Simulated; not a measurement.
**The substitutional impurity Mg_Ga in GaN (F-43m) at charge +1**

Wanted: the geometry of Mg_Ga at charge +1 in GaN (F-43m), and the states that it brings. We take a cell of 54 host atoms with 1 Ga taken out and 1 Mg put in.

Method: plane-wave PAW DFT, r2SCAN; relaxation and single points of a defect supercell at fixed charge in a uniform background.

### 1. Starting point

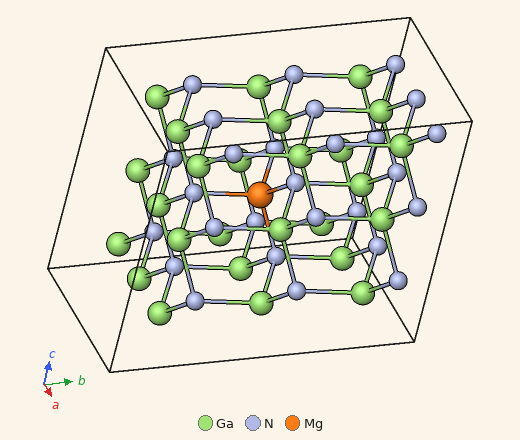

The cell as given, slightly off an axis (gallium green, nitrogen light blue, magnesium orange).

The cell holds 54 atoms: 26 Ga, 27 N and 1 Mg. Cell: a = 9.542 Å, b = 9.542 Å, c = 9.542 Å, α = 60.0°, β = 60.0°, γ = 60.0°. It derives from GaN (space group F-43m). Nearest the centre at fractional (0.333, 0.667, 0.667): Mg35 at 0.00 Å, N30 at 1.95 Å, N18 at 1.95 Å, N34 at 1.95 Å, N36 at 1.95 Å, Ga33 at 3.18 Å, Ga17 at 3.18 Å, Ga29 at 3.18 Å. The cell carries charge +1.

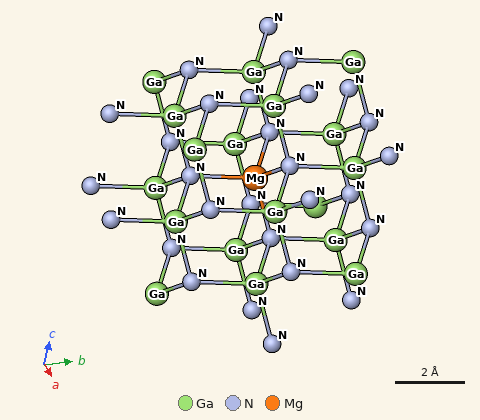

The atoms within 5 Å of the centre.

Coordinates:

```xyz
54
Lattice="0.0000 6.7473 6.7473 6.7473 0.0000 6.7473 6.7473 6.7473 0.0000" Properties=species:S:1:pos:R:3 pbc="T T T"
Ga    0.0000    0.0000    0.0000
N     1.1245    1.1245    1.1245
Ga    2.2491    2.2491    0.0000
N     3.3736    3.3736    1.1245
Ga    4.4982    4.4982    0.0000
N     5.6227    5.6227    1.1245
Ga    2.2491    0.0000    2.2491
N     3.3736    1.1245    3.3736
Ga    4.4982    2.2491    2.2491
N     5.6227    3.3736    3.3736
Ga    6.7473    4.4982    2.2491
N     7.8718    5.6227    3.3736
Ga    4.4982    0.0000    4.4982
N     5.6227    1.1245    5.6227
Ga    6.7473    2.2491    4.4982
N     7.8718    3.3736    5.6227
Ga    8.9964    4.4982    4.4982
N    10.1209    5.6227    5.6227
Ga    0.0000    2.2491    2.2491
N     1.1245    3.3736    3.3736
Ga    2.2491    4.4982    2.2491
N     3.3736    5.6227    3.3736
Ga    4.4982    6.7473    2.2491
N     5.6227    7.8718    3.3736
Ga    2.2491    2.2491    4.4982
N     3.3736    3.3736    5.6227
Ga    4.4982    4.4982    4.4982
N     5.6227    5.6227    5.6227
Ga    6.7473    6.7473    4.4982
N     7.8718    7.8718    5.6227
Ga    4.4982    2.2491    6.7473
N     5.6227    3.3736    7.8718
Ga    6.7473    4.4982    6.7473
N     7.8718    5.6227    7.8718
Mg    8.9964    6.7473    6.7473
N    10.1209    7.8718    7.8718
Ga    0.0000    4.4982    4.4982
N     1.1245    5.6227    5.6227
Ga    2.2491    6.7473    4.4982
N     3.3736    7.8718    5.6227
Ga    4.4982    8.9964    4.4982
N     5.6227   10.1209    5.6227
Ga    2.2491    4.4982    6.7473
N     3.3736    5.6227    7.8718
Ga    4.4982    6.7473    6.7473
N     5.6227    7.8718    7.8718
Ga    6.7473    8.9964    6.7473
N     7.8718   10.1209    7.8718
Ga    4.4982    4.4982    8.9964
N     5.6227    5.6227   10.1209
Ga    6.7473    6.7473    8.9964
N     7.8718    7.8718   10.1209
Ga    8.9964    8.9964    8.9964
N    10.1209   10.1209   10.1209
```

Known beforehand: the electronic dielectric constant, 6.00, and the static one, 10.56, computed on the host (DFPT, PBEsol, on the r2SCAN cell), and a cell off the functional's own equilibrium shifts the ionic part.

The cell's shortest repeat is 9.5 Å.

The run is spin-polarised, with the moment locked to 2 μB.

### 2. Relaxation, r2SCAN

Random displacements of about 0.05 Å break the site symmetry at the start, so that the relaxation can reach a distorted minimum if there is one. Forces are taken on a 2×2×2 shifted mesh. The cell holds 1 electron fewer than the neutral one, with a uniform background that keeps it neutral on the whole. The moment is locked at 2 μB to get this spin state; other moments, where tried, are runs of their own.

Input file qp1_M2.relax/input.yaml:

```yaml
crystal:
  lattice:
    - [0.0, 6.74729083, 6.74729083]
    - [6.74729083, 0.0, 6.74729083]
    - [6.74729083, 6.74729083, 0.0]
  atoms:
    - { symbol: Ga, position: [0.0, 0.0, 0.0] }
    - { symbol: "N", position: [0.08333333, 0.08333333, 0.08333333] }
    - { symbol: Ga, position: [0.0, 0.0, 0.33333333] }
    - { symbol: "N", position: [0.08333333, 0.08333333, 0.41666667] }
    - { symbol: Ga, position: [0.0, 0.0, 0.66666667] }
    - { symbol: "N", position: [0.08333333, 0.08333333, 0.75] }
    - { symbol: Ga, position: [0.0, 0.33333333, 0.0] }
    - { symbol: "N", position: [0.08333333, 0.41666667, 0.08333333] }
    - { symbol: Ga, position: [0.0, 0.33333333, 0.33333333] }
    - { symbol: "N", position: [0.08333333, 0.41666667, 0.41666667] }
    - { symbol: Ga, position: [0.0, 0.33333333, 0.66666667] }
    - { symbol: "N", position: [0.08333333, 0.41666667, 0.75] }
    - { symbol: Ga, position: [0.0, 0.66666667, 0.0] }
    - { symbol: "N", position: [0.08333333, 0.75, 0.08333333] }
    - { symbol: Ga, position: [0.0, 0.66666667, 0.33333333] }
    - { symbol: "N", position: [0.08333333, 0.75, 0.41666667] }
    - { symbol: Ga, position: [0.0, 0.66666667, 0.66666667] }
    - { symbol: "N", position: [0.08333333, 0.75, 0.75] }
    - { symbol: Ga, position: [0.33333333, 0.0, 0.0] }
    - { symbol: "N", position: [0.41666667, 0.08333333, 0.08333333] }
    - { symbol: Ga, position: [0.33333333, 0.0, 0.33333333] }
    - { symbol: "N", position: [0.41666667, 0.08333333, 0.41666667] }
    - { symbol: Ga, position: [0.33333333, 0.0, 0.66666667] }
    - { symbol: "N", position: [0.41666667, 0.08333333, 0.75] }
    - { symbol: Ga, position: [0.33333333, 0.33333333, 0.0] }
    - { symbol: "N", position: [0.41666667, 0.41666667, 0.08333333] }
    - { symbol: Ga, position: [0.33333333, 0.33333333, 0.33333333] }
    - { symbol: "N", position: [0.41666667, 0.41666667, 0.41666667] }
    - { symbol: Ga, position: [0.33333333, 0.33333333, 0.66666667] }
    - { symbol: "N", position: [0.41666667, 0.41666667, 0.75] }
    - { symbol: Ga, position: [0.33333333, 0.66666667, 0.0] }
    - { symbol: "N", position: [0.41666667, 0.75, 0.08333333] }
    - { symbol: Ga, position: [0.33333333, 0.66666667, 0.33333333] }
    - { symbol: "N", position: [0.41666667, 0.75, 0.41666667] }
    - { symbol: Mg, position: [0.33333333, 0.66666667, 0.66666667] }
    - { symbol: "N", position: [0.41666667, 0.75, 0.75] }
    - { symbol: Ga, position: [0.66666667, 0.0, 0.0] }
    - { symbol: "N", position: [0.75, 0.08333333, 0.08333333] }
    - { symbol: Ga, position: [0.66666667, 0.0, 0.33333333] }
    - { symbol: "N", position: [0.75, 0.08333333, 0.41666667] }
    - { symbol: Ga, position: [0.66666667, 0.0, 0.66666667] }
    - { symbol: "N", position: [0.75, 0.08333333, 0.75] }
    - { symbol: Ga, position: [0.66666667, 0.33333333, 0.0] }
    - { symbol: "N", position: [0.75, 0.41666667, 0.08333333] }
    - { symbol: Ga, position: [0.66666667, 0.33333333, 0.33333333] }
    - { symbol: "N", position: [0.75, 0.41666667, 0.41666667] }
    - { symbol: Ga, position: [0.66666667, 0.33333333, 0.66666667] }
    - { symbol: "N", position: [0.75, 0.41666667, 0.75] }
    - { symbol: Ga, position: [0.66666667, 0.66666667, 0.0] }
    - { symbol: "N", position: [0.75, 0.75, 0.08333333] }
    - { symbol: Ga, position: [0.66666667, 0.66666667, 0.33333333] }
    - { symbol: "N", position: [0.75, 0.75, 0.41666667] }
    - { symbol: Ga, position: [0.66666667, 0.66666667, 0.66666667] }
    - { symbol: "N", position: [0.75, 0.75, 0.75] }
  host:
    repeats: [3, 3, 3]
    atoms:
      - { symbol: Ga, position: [0.0, 0.0, 0.0] }
      - { symbol: "N", position: [0.25, 0.25, 0.25] }
total_charge: 1
basis:
  ecutwfc: 500
  xc_grid: 2
hamiltonian:
  xc: r2scan
  pseudopotentials: { kind: paw, paw: { folder: soft_1 } }
kpoints:
  mp_grid: { grid: [2, 2, 2], shift: [0.5, 0.5, 0.5] }
magnetization:
  spin_polarized: true
  initial_magnetization: 2
  spin_locking: { lock_magnetization: hard }
scf:
  occupations: { method: fixed }
  max_iter: 80
output:
  forces: true
  charged_corrections:
    epsilon: 6.0
    static_epsilon: 10.56
    defect_position: [0.333333, 0.666667, 0.666667]
relax:
  f_tol: 0.02
  max_steps: 80
  random_displacement: { amplitude: 0.05, seed: 9603 }
checkpoint:
  write: "../qp1_M2.relax.run"
  compress: false
  write_wavefunctions: true
  write_every: 100000
```

Launch:

```bash
$ dft run input.yaml --threads 4 --pin off --max-ram 15073MiB --backend cpu --events-out ev --progress --plain --runs-dir out
```

Numbers of over 12 decimals in the logs are rounded to 6 here.

Output:

```text
[... repeated set-up lines and file paths are left out, and long positions are rounded to six places ...]
Warning: This run holds its total moment fixed (magnetization.spin_locking.lock_magnetization: hard) and mixes its density by anderson or broyden (scf.mixing.algorithm, typed or taken by auto). [...]
Engine: dft, aarch64-unknown-linux-gnu
Pseudopotentials: kind: paw
Pseudopotential: Ga, paw, valence charge 13, recommended cutoff 500 eV (meta_gga), soft_1/Ga.paw
Pseudopotential: N, paw, valence charge 5, recommended cutoff 500 eV (meta_gga), soft_1/N.paw
Pseudopotential: Mg, paw, valence charge 10, recommended cutoff 500 eV (meta_gga), soft_1/Mg.paw
Functional definition: r2SCAN
  parameter k0 = 0.174
  parameter k1 = 0.065
  parameter a1 = 4.9479
  exchange = r2scan_x(k0 = k0, k1 = k1, a1 = a1)
  correlation = r2scan_c
Crystal: 54 atoms, lattice volume = 614.353 Å³
Basis set: ecut = 500 eV, 15593 PW (Γ), exchange–correlation on 144×144×144 points (8 copies of the dense FFT grid, shifted against one another)
Bands: 296, of which v1, the nominal top of the filled ones, is band 241 counted from 1 (240 counted from 0)
Symmetry: 1 space group operations
k-points: 4 of 8 (time reversal used)
Non-local potential: Ga, projectors of the file, l = 0: 2, l = 1: 2, l = 2: 3, l = 3: 1
Non-local potential: N, projectors of the file, l = 0: 2, l = 1: 2, l = 2: 1
Non-local potential: Mg, projectors of the file, l = 0: 3, l = 1: 2, l = 2: 1
PAW form: soft (Blöchl's): semilocal exchange-correlation on the pseudo side does not see the compensation charge
PAW frozen core: Ga, regenerated for the run's functional (the file was generated under x = pbe(κ = 0.804, μ = 0.219515), c = pbe(β = 0.066725))
PAW frozen core: N, regenerated for the run's functional (the file was generated under x = pbe(κ = 0.804, μ = 0.219515), c = pbe(β = 0.066725))
PAW frozen core: Mg, regenerated for the run's functional (the file was generated under x = pbe(κ = 0.804, μ = 0.219515), c = pbe(β = 0.066725))
PAW one-centre angular grid: Ga, 590 points (default); XC on 160 Gauss nodes
PAW one-centre angular grid: N, 302 points (default); XC on 160 Gauss nodes
PAW one-centre angular grid: Mg, 302 points (default); XC on 224 Gauss nodes
Initial density: superposition of atomic densities (chi_scale 0.1, normalization cell, long waves kept (reshape's long-wave potential 0.07 eV rms))
Starting moments: Σ|m| = 2 μB on 54 of 54 sites
Initial wavefunctions: pseudopotential atomic-orbital guess
Functional: x = r2scan, c = r2scan; τ floored in thin density (d = 2e-4 eV/Å³)
SCF iter   1: F=—  HF=-110919.163253 eV  |F-HF|=—  |Δ(HF+E_count)|=         —  Δρ=6.06e-2 (↑5.93e-2 ↓6.06e-2)  dr2=6.94e1  dr2_τ=1.84e0  dr2_m=9.15e-2  M=2.000 μB ∫|m|=2.037 μB  β_m=1.20  ethr=3.10e-3  ⟨swp⟩=4.0  Hψ=6271  notcnv=0  defer=391
preconditioner: auto → Resta (q_TF=auto, 2.620 Å⁻¹)  ε∞=4.4  [insulator: Δε(μ)=0.064 eV  Ē_g=17.797 eV  n_scr=168 (ndim 8)  ℏωp=32.6 eV  f_vac=0.000  ε∞_Penn≈4.4]
spin=Collinear: Resta preconditioning applied to the charge; magnetization (m = ρ↑ − ρ↓) channel mixes plain (no charge-response kernel on spin).
SCF iter   2: F=—  HF=-110907.100304 eV  |F-HF|=—  |Δ(HF+E_count)|=    1.21e1  Δρ=3.88e-2 (↑3.88e-2 ↓3.74e-2)  dr2=2.50e1  dr2_τ=1.00e-1  dr2_m=1.28e-2  M=2.000 μB ∫|m|=2.365 μB  β_m=1.20  ethr=3.10e-3  ⟨swp⟩=2.0  Hψ=4398  notcnv=0  defer=416  κ⁻¹=1.0e0(r=1)
SCF iter   3: F=—  HF=-110904.724013 eV  |F-HF|=—  |Δ(HF+E_count)|=    2.38e0  Δρ=1.81e-2 (↑1.65e-2 ↓1.81e-2)  dr2=4.24e0  dr2_τ=2.45e-2  dr2_m=2.20e-2  M=2.000 μB ∫|m|=2.518 μB  β_m=1.20  ethr=3.10e-3  ⟨swp⟩=2.0  Hψ=3869  notcnv=0  defer=417  κ⁻¹=7.6e-2(r=2)
SCF iter   4: F=—  HF=-110904.535715 eV  |F-HF|=—  |Δ(HF+E_count)|=   1.88e-1  Δρ=9.86e-3 (↑9.86e-3 ↓9.34e-3)  dr2=1.33e0  dr2_τ=1.38e-2  dr2_m=4.49e-3  M=2.000 μB ∫|m|=2.413 μB  β_m=1.20  ethr=8.81e-4  ⟨swp⟩=2.0  Hψ=2604  notcnv=0  defer=421  κ⁻¹=2.3e-2(r=3)
SCF iter   5: F=—  HF=-110904.505999 eV  |F-HF|=—  |Δ(HF+E_count)|=   2.97e-2  Δρ=4.44e-3 (↑3.50e-3 ↓4.44e-3)  dr2=3.38e-1  dr2_τ=3.10e-3  dr2_m=7.40e-3  M=2.000 μB ∫|m|=2.385 μB  β_m=1.20  ethr=2.75e-4  ⟨swp⟩=2.0  Hψ=2029  notcnv=0  defer=423  κ⁻¹=2.2e-3(r=4)
SCF iter   6: F=—  HF=-110904.521915 eV  |F-HF|=—  |Δ(HF+E_count)|=   1.59e-2  Δρ=2.77e-3 (↑2.10e-3 ↓2.77e-3)  dr2=9.17e-2  dr2_τ=2.13e-3  dr2_m=6.65e-3  M=2.000 μB ∫|m|=2.419 μB  β_m=1.20  ethr=7.01e-5  ⟨swp⟩=2.1  Hψ=3701  notcnv=0  defer=424  κ⁻¹=1.5e-3(r=5)
SCF iter   7: F=—  HF=-110904.544651 eV  |F-HF|=—  |Δ(HF+E_count)|=   2.27e-2  Δρ=1.62e-3 (↑1.62e-3 ↓1.58e-3)  dr2=2.92e-2  dr2_τ=2.17e-4  dr2_m=5.58e-4  M=2.000 μB ∫|m|=2.411 μB  β_m=1.20  ethr=1.90e-5  ⟨swp⟩=2.0  Hψ=3771  notcnv=0  defer=424  κ⁻¹=2.8e-4(r=6)
SCF iter   8: F=—  HF=-110904.555754 eV  |F-HF|=—  |Δ(HF+E_count)|=   1.11e-2  Δρ=1.10e-3 (↑9.38e-4 ↓1.10e-3)  dr2=1.09e-2  dr2_τ=6.95e-5  dr2_m=1.44e-4  M=2.000 μB ∫|m|=2.411 μB  β_m=1.20  ethr=6.07e-6  ⟨swp⟩=2.0  Hψ=3680  notcnv=0  defer=424  κ⁻¹=1.4e-4(r=7)
SCF iter   9: F=—  HF=-110904.560581 eV  |F-HF|=—  |Δ(HF+E_count)|=   4.83e-3  Δρ=2.41e-4 (↑1.86e-4 ↓2.41e-4)  dr2=8.26e-4  dr2_τ=1.32e-5  dr2_m=5.66e-5  M=2.000 μB ∫|m|=2.415 μB  β_m=1.20  ethr=2.26e-6  ⟨swp⟩=2.0  Hψ=3722  notcnv=0  defer=424  κ⁻¹=1.3e-5(r=8)
[...]
relax step   4: F+E_penalty+E_count = -110906.08706072 eV  Δ(F+E_penalty+E_count) = -5.002e-4 eV  max|allowed force component| = 2.476e-2 eV/Å  Δτ_max = 0.0155 Å  (10 SCF iters, accepted)
[...]
relax step   5: F+E_penalty+E_count = -110906.08757071 eV  Δ(F+E_penalty+E_count) = -5.100e-4 eV  max|allowed force component| = 9.946e-3 eV/Å  Δτ_max = 0.0079 Å  (10 SCF iters, accepted)
NSCF: frozen V_eff on 4 k-points
the band table was solved once a step of the walk had ended and its energy, with any forces and stress, was formed, with the checks that follow a solve (9233 applications of the Hamiltonian). They found nothing against the state; [...]
iter 1 solved again at ethr=1.62e-12 eV; its pass at ethr=3.10e-3 eV (dr2=7.83e-9 eV) is discarded
SCF iter   1: F=—  HF=-110906.087571 eV  |F-HF|=—  |Δ(HF+E_count)|=         —  Δρ=7.56e-7 (↑7.13e-7 ↓7.56e-7)  dr2=7.80e-9  dr2_τ=7.05e-11  dr2_m=8.70e-11  M=2.000 μB ∫|m|=2.410 μB  β_m=1.20  ethr=1.62e-12  ⟨swp⟩=2.0  Hψ=8008  notcnv=0
SCF iter   2: F=-110906.087571 eV  HF=-110906.087571 eV  |F-HF|=9.12e-9  |Δ(HF+E_count)|=   8.75e-9  Δρ=5.76e-7 (↑5.67e-7 ↓5.76e-7)  dr2=4.64e-9  dr2_τ=3.63e-11  dr2_m=5.69e-12  M=2.000 μB ∫|m|=2.410 μB  ethr=1.62e-12  ⟨swp⟩=2.0  Hψ=4328  notcnv=0
SCF 6 converged in 2 iterations: F = -110906.087571 eV  dr2 = 4.64e-9
NSCF: frozen V_eff on 4 k-points
the band table was solved once a step of the walk had ended and its energy, with any forces and stress, was formed, with the checks that follow a solve (7130 applications of the Hamiltonian). They found nothing against the state; [...]
SCF converged after 2 iterations
Stability not checked: this state was not tested for a lower state beside it, because the mixer in use, unlike msr1, does not test its closes by its own steps (another_mixer; see scf.mixing.algorithm and scf.lower_state_search)
Magnetization: 2.0000 μB (242.0000 up, 240.0000 down)
Absolute magnetization: 2.4124 μB (∫|ρ↑−ρ↓|, with the PAW one-centre terms)
Spin contamination: 0.0062 ħ² per cell (⟨S²⟩ above its minimum at these occupations)
Per-site moments (μB) at R_I (Å): [(0.000813572, 0.803268), (0.029376, 0.802457), (0.000796076, 0.802899), [... 51 left out ...]
Free energy (F): -110906.087571 eV
Harris-Foulkes:  -110906.087571 eV  (|F-HF|=9.12e-9)
Internal energy: -110906.087571 eV  (E = F + TS)
E sigma→0 (E₀):  -110906.087571 eV
Fermi energy:    9.137974 (↑ 9.163254, ↓ 8.952005) eV
--- Per-component energies (eV) ---
  E_band       = -754.360094
  E_kinetic    = 6436.112650
  E_local      = -38630.268412  (includes V_loc(G=0)·N_el)
  E_nonlocal   = -1149.518938
  E_hartree    = 23978.439348
  E_xc         = -3086.130166
  E_vxc        = -3746.299476  (∫ρ·V_xc dr)
  E_paw        = -56105.992242  (= ΣΔE_a)
  E_vpaw       = -11826.584088  (= ΣTr[D̂ρ^β])
  E_aug_tail   = 0.000454  (compensation charges beyond the density's cutoff)
  E_vtau       = 205.319026  (kinetic-family band-sum trace: ∫τ·v_τ [+ j·A + Jᵃ·Aᵃ] dr)
  E_ewald      = -42330.926108
  E_core_change = -17.804157  (= ΣΔE_core)
  E_smearing   = -0.000000  (= −TS)
  E_closure    = 0.000000  (closes the sum)
  E_deformation_potential = 17.990634  (in the stress; not in F)
  Σ components = -110906.087571   (vs F -110906.087571, Δ=0.00e0)
--- Forces (eV/Å), atoms counted from 1 ---
  atom   1  Ga     0.00058339    -0.00083355    -0.00059457
  atom   2  N      0.00021996     0.00184984     0.00154374
  [... 14 atoms left out ...]
  atom  17  Ga    -0.00203308     0.00066932    -0.00209293
  atom  18  N      0.00266829     0.00457822     0.00381187
  [... 6 atoms left out ...]
  atom  25  Ga     0.00292933    -0.00120163    -0.00004962
  [... 3 atoms left out ...]
  atom  29  Ga    -0.00137680    -0.00120754    -0.00278666
  atom  30  N      0.00280182     0.00482537     0.00466188
  [... 2 atoms left out ...]
  atom  33  Ga    -0.00157300     0.00068869    -0.00503387
  atom  34  N      0.00171377     0.00495625     0.00404469
  atom  35  Mg    -0.00274015    -0.00984734    -0.00693896
  atom  36  N      0.00289027     0.00442218     0.00261408
  [... 10 atoms left out ...]
  atom  47  Ga     0.00149138    -0.00052124     0.00136718
  [... 7 atoms left out ...]
  max |Σ_I F_I| component: 4.69e-3 eV/Å
--- Charged-cell corrections in eV (Makov–Payne, q = +1.000 e, ε = 10.560) ---
  F (periodic)     = -110906.087571  (uncorrected; the corrections below are reported, never added to it)
  E_corr1          = +0.231646  (monopole, q²α_M/2εL)
  F Makov-Payne    = -110905.855925  (F + E_corr1; no measured alignment; for a localised charge, not one spread in a band: unchecked)
  no potential alignment in this run, which stands beside a crystal: run the host's input off dft write-host-input, and read the two finished runs by dft place-levels (neither reads a slab, a wire or a sheet, whose cell leaves a vacuum)
--- Band table (eV; the first three rows and the last of 8) ---
  k-point 0 ↑: bands = ["-66.4344", "-31.5576", "-31.5519", "-31.5518", [... 288 left out ...] "18.7690", "18.9147", "19.6573", "20.0334"]
  k-point 1 ↑: bands = ["-66.4344", "-31.5576", "-31.5519", "-31.5518", [... 288 left out ...] "18.4164", "19.0592", "19.2625", "19.5495"]
  [... further k-points left out ...]
--- Relaxed structure (5 steps of the walk, 5 accepted, 0 SCFs on fresh bases) ---
  F+E_penalty+E_count = -110906.08757071 eV   max|allowed force component| = 9.946e-3 eV/Å
  atoms:
    - { symbol: Ga, position: [-0.001043, 0.000422, 0.000221] }
    - { symbol: N, position: [0.082213, 0.083772, 0.083556] }
    [... 14 atoms left out ...]
    - { symbol: Ga, position: [-0.000797, 0.667038, 0.666802] }
    - { symbol: N, position: [0.070268, 0.754503, 0.754293] }
    [... 6 atoms left out ...]
    - { symbol: Ga, position: [0.332132, 0.333765, 0.000368] }
    [... 3 atoms left out ...]
    - { symbol: Ga, position: [0.332098, 0.334146, 0.666805] }
    - { symbol: N, position: [0.419550, 0.405220, 0.754290] }
    [... 2 atoms left out ...]
    - { symbol: Ga, position: [0.332103, 0.667044, 0.333911] }
    - { symbol: N, position: [0.419546, 0.754485, 0.405043] }
    - { symbol: Mg, position: [0.332265, 0.667129, 0.666980] }
    - { symbol: N, position: [0.419940, 0.754887, 0.754671] }
    [... 10 atoms left out ...]
    - { symbol: Ga, position: [0.665643, 0.333781, 0.666838] }
    [... 7 atoms left out ...]
```

Elapsed: 14 min, on 4 threads of Arm Neoverse V1, shared host; peak memory 6.1 GiB.

[end of part 1 of 2]

[Logs are printed without paths, hosts, clocks, repeated set-up lines and the standing remarks that a program may print on its own settings, such as how far it seeks lower states.]

[Hosts, paths, dates, database ids (printed as entryN), source tags and the programs' standing remarks are cut or masked in the printed files.]

[A defect's name tells the site on which it was built; relaxed atoms can leave that site.]

[For some hosts the program warned that the k-mesh of the response run may be too coarse for force constants and the static dielectric constant; such warnings are not shown here.]
